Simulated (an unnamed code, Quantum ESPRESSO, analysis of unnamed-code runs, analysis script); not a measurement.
# Al_i in AlN (P6_3mc): one cell, two programs (unnamed code and Quantum ESPRESSO), part 2 of 2

How far apart do two plane-wave programs put the levels and formation energies of Al_i in AlN (P6_3mc)? Both take a cell of 72 host atoms with 1 Al put in.

The unnamed code and Quantum ESPRESSO ; two programs on one cell.

So far: The structure; the unnamed code: the charge states.

### Step 3. Quantum ESPRESSO: the charge states

Level of this step: Quantum ESPRESSO plane-wave DFT, LDA, GBRV 1.5 LDA potentials; relaxation of all atoms of a defect supercell at fixed charge in a uniform background (Quantum ESPRESSO).

Each charge needs its own total energy at its own relaxed structure. Quantum ESPRESSO starts from the structures that the unnamed code relaxed in the same cell. A uniform background keeps charged cells neutral.

Method: Quantum ESPRESSO plane-wave DFT, LDA, GBRV 1.5 LDA potentials. One state in full; the table below says how the others differ.

File pw.in:

```
&CONTROL
  calculation = 'relax'
  prefix = 'pwscf'
  outdir = './tmp'
  pseudo_dir = './pseudo'
  tprnfor = .true.
  disk_io = 'low'
  nstep = 70
  forc_conv_thr = 0.00078
  etot_conv_thr = 0.0001
/
&SYSTEM
  ibrav = 0
  nat = 73
  ntyp = 2
  ecutwfc = 40
  ecutrho = 324
  nbnd = 149
  occupations = 'fixed'
  tot_charge = 1
  nosym = .true.
/
&ELECTRONS
  conv_thr = 7d-08
  electron_maxstep = 100
  mixing_beta = 0.5
/
&IONS
  ion_dynamics = 'bfgs'
/
ATOMIC_SPECIES
Al    26.9815 al_lda_v1.uspp.F.UPF
N     14.0070 n_lda_v1.2.uspp.F.UPF
CELL_PARAMETERS angstrom
   9.2665478325    0.0000000855    0.0000000000
  -4.6332739902    8.0250657855    0.0000000000
   0.0000000000    0.0000000000    9.8860872122
ATOMIC_POSITIONS angstrom
Al     1.5490381408    0.9146235279    2.4573382692
Al     0.0150522624    1.8064896776    4.9517119746
[... 19 atom lines left out ...]
Al    -3.0864705926    7.1370666243    9.8477953867
[... 10 atom lines left out ...]
Al     3.0930244751    3.4846612495    2.5532733205
[... 2 atom lines left out ...]
N      1.6116147909    4.5612779994    1.9102755877
[... 1 atom line left out ...]
Al     1.5217972957    4.4921155256    9.7156954395
N      3.0908089957    3.5521380348    9.2657940550
[... 20 atom lines left out ...]
N      4.5803743439    4.5633249798    1.9020542423
[... 1 atom line left out ...]
Al     4.6667994304    4.4887533142    9.7122546721
[... 2 atom lines left out ...]
Al     4.8345157843    6.3229812232    2.7724826197
[... 2 atom lines left out ...]
N      3.0992735652    7.0508012961    2.5288519517
[... 1 atom line left out ...]
Al     3.0865859690    6.9859484606    9.2691394784
N      4.8077026973    6.2274477622    9.0436850294
[... 1 atom line left out ...]
Al     3.0977498721    5.6816902391    1.3125074865
K_POINTS crystal
1
0.25 0.25 0.25 1.0
```

File pp_potential.in:

```
&INPUTPP
  prefix = 'pwscf'
  outdir = './tmp'
  filplot = 'potential.dat'
  plot_num = 11
/
&PLOT
  nfile = 1
  filepp(1) = 'potential.dat'
  iflag = 3
  output_format = 6
  fileout = 'potential.cube'
/
```

Run with:

```sh
$ OMP_NUM_THREADS=1 mpirun -n 4 pw.x -in pw.in > pw.out
$ OMP_NUM_THREADS=1 mpirun -n 4 pp.x -in pp_potential.in > pp_potential.out
```

Log:

```text
[shortened: banners, details of potentials and solvers, and blank lines are left out]
     bravais-lattice index     =            0
     lattice parameter (alat)  =      17.5112  a.u.
     unit-cell volume          =    4961.2100 (a.u.)^3
     number of atoms/cell      =           73
     number of atomic types    =            2
     number of electrons       =       290.00
     number of Kohn-Sham states=          149
     kinetic-energy cutoff     =      40.0000  Ry
     charge density cutoff     =     324.0000  Ry
     scf convergence threshold =      7.0E-08
     mixing beta               =       0.5000
     number of iterations used =            8  plain     mixing
     energy convergence thresh.=      1.0E-04
     force convergence thresh. =      7.8E-04
     Exchange-correlation= SLA  PZ   NOGX NOGC
                           (   1   1   0   0   0   0   0)
     nstep                     =           70
     crystal axes: (cart. coord. in units of alat)
               a(1) = (   1.000000   0.000000   0.000000 )
[...]
new trust radius        =       0.0031958828 bohr
[...]
ATOMIC_POSITIONS (angstrom)
Al               1.5490221078        0.9145987163        2.4573471108
[...]
Self-consistent Calculation
[...]
k = 0.2500 0.4330 0.2343 ( 21203 PWs)   bands (ev):
    -7.9220  -7.5470  -7.3762  -7.2394  -6.9904  -6.8918  -6.6503  -6.5878
[...]
highest occupied, lowest unoccupied level (ev):    10.1076   11.9708
!    total energy              =    -979.70265553 Ry
[...]
convergence has been achieved in   6 iterations
     Forces acting on atoms (cartesian axes, Ry/au):
     atom    1 type  1   force =     0.00000617    0.00007288   -0.00007996
[...]
Total force =     0.002257     Total SCF correction =     0.000031
[...]
bfgs converged in   3 scf cycles and   2 bfgs steps
[...]
End of BFGS Geometry Optimization
     Final energy             =    -979.7026555338 Ry
[...]
ATOMIC_POSITIONS (angstrom)
Al               1.5489321421        0.9146425965        2.4573258165
[...]
JOB DONE.
```

The runs, on 4 MPI ranks of Arm Neoverse V1, shared host:

```
charge  moment held (μB)                k-points  occupations    outcome  force calls  largest force component (eV/Å)
    +1           no spin  one point at (¼, ¼, ¼)        fixed  converged            3                           0.020
     0                 1  one point at (¼, ¼, ¼)        fixed  converged            3                           0.014
    +3           no spin  one point at (¼, ¼, ¼)        fixed  converged            3                           0.015
    +2                 1  one point at (¼, ¼, ¼)        fixed  converged            3                           0.019
```

### Step 4. Corrections

A charged cell interacts with its periodic copies and the background. The energy of a point charge, screened by the host's static dielectric constant, removes the leading part. The potential at far atoms (Gaussian weight of 0.7 Å), less the host's and less the model's, gives a shift, which enters times the charge. Each program has its own host run, band edges and elemental references.

unnamed code, by state, in eV:

```
charge  moment (μB)  energy over the host, electrons at the valence top  point-charge term  shift at far sites  its spread  correction
     0            1                                            -503.169              0.000               0.142       0.105       0.000
    +1            0                                            -507.806              0.265               0.095       0.094       0.360
    +2            1                                            -511.411              1.059               0.083       0.072       1.226
    +3            0                                            -515.786              2.383               0.075       0.124       2.608
```

Quantum ESPRESSO, by state, in eV:

```
charge  moment (μB)  energy over the host, electrons at the valence top  point-charge term  shift at far sites  its spread  correction
     0            1                                             -80.601              0.000               0.125       0.112       0.000
    +1            0                                             -85.215              0.265               0.077       0.102       0.341
    +2            1                                             -88.777              1.059               0.067       0.080       1.194
    +3            0                                             -93.127              2.383               0.060       0.148       2.563
```

### Step 5. Side by side

Gap and levels in eV, each from its own valence top; in brackets without the correction:

```
         program    gap        (+3/+2)        (+2/+1)         (+1/0)
         unnamed  4.416  2.993 (4.375)  2.740 (3.605)  4.278 (4.637)
Quantum ESPRESSO  4.387  2.980 (4.349)  2.710 (3.562)  4.273 (4.614)
```

Formation energies in eV, Fermi level at the valence top, the exchanged atoms taken from or given to their elements:

```
charge  unnamed  Quantum ESPRESSO  difference
    +3  -0.304            -0.157       0.147
    +2   2.689             2.823       0.134
    +1   5.428             5.533       0.105
     0   9.706             9.806       0.100
```

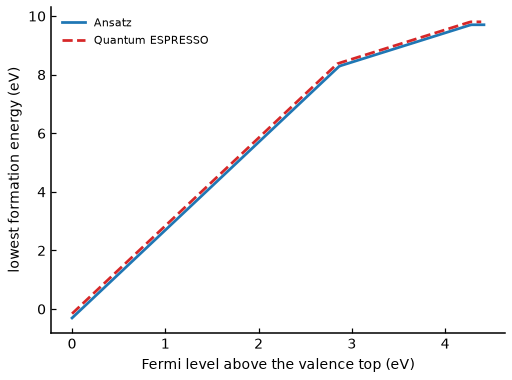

Lowest formation energy against the Fermi level, by program.

### Step 6. Summary of results

```
difference in the gap                    : 0.029 eV
largest difference in a level            : 0.030 eV
largest difference in a formation energy : 0.147 eV
```

**Reading.** The corrected levels differ by at most 0.030 eV, at (+2/+1), the gaps by 0.029 eV and the formation energies by 0.147 eV. The unnamed code gives (+3/+1) at 2.87 eV above the valence top and, in doubt (see the remarks), (+1/0) at 4.28 eV, in a gap of 4.42 eV (charges 0 to +3 were run). Quantum ESPRESSO gives (+3/+1) at 2.85 eV above the valence top and, in doubt (see the remarks), (+1/0) at 4.27 eV, in a gap of 4.39 eV (charges 0 to +3 were run). From the first structures the second relaxations gained under 0.001 eV. The remarks that follow take the numbers of the unnamed code. (+3/+2) stands at 2.99 eV corrected and at 4.23 eV with the shift of the neutral cell alone and (+1/0) stands at 4.28 eV corrected and at 4.50 eV with the shift of the neutral cell alone; the second value is within 0.25 eV of a band edge or past it. The correction assumes a bound carrier. (+1/0) lies within 0.15 eV of a band edge, inside the error of the method. At this k-point the host supercell misses the unit cell's energy on a dense mesh by 0.015 eV an atom, so the levels may move on a mesh. The added atom ends up to 0.9 Å from its starting site, where the model charge stands; other sites weren't tried, so a charge may sit in a place that isn't its lowest. The potential shift scatters over the far sites; times the charge that is up to 0.37 eV, a measure of how far the corrections hold. Under Al-rich conditions the lowest formation energy of the charges run is negative for Fermi levels from 0.00 to 0.10 eV. Where the chemical potentials rest on the N2 molecule, as in the limit rich in that element, it is taken at 0 K, with no correction of the binding and no zero-point energy. Core time for the states listed: 38 min with the unnamed code, from displaced ideal sites, on shared hosts. Agreement tests the programs, not the model: both share the functional (LDA in two fits of the correlation), the cell, the sampling and the correction. Limits: one k-point off the zone centre stands for the whole zone; LDA makes the gap too small and tends to spread out bound carriers.

[Logs are printed without paths, hosts, clocks, repeated set-up lines and the standing remarks that a program may print on its own settings, such as how far it seeks lower states.]

[Hosts, paths, dates, database ids (printed as entryN), source tags and the programs' standing remarks are cut or masked in the printed files.]

[Where a table of states has a column of steps, it counts the stored structures, which are thinned; the runs took as many ionic steps or more.]

[For some hosts the program warned that the k-mesh of the response run may be too coarse for force constants and the static dielectric constant; such warnings are not shown here.]

[This study's Quantum ESPRESSO runs used version 7.5.]
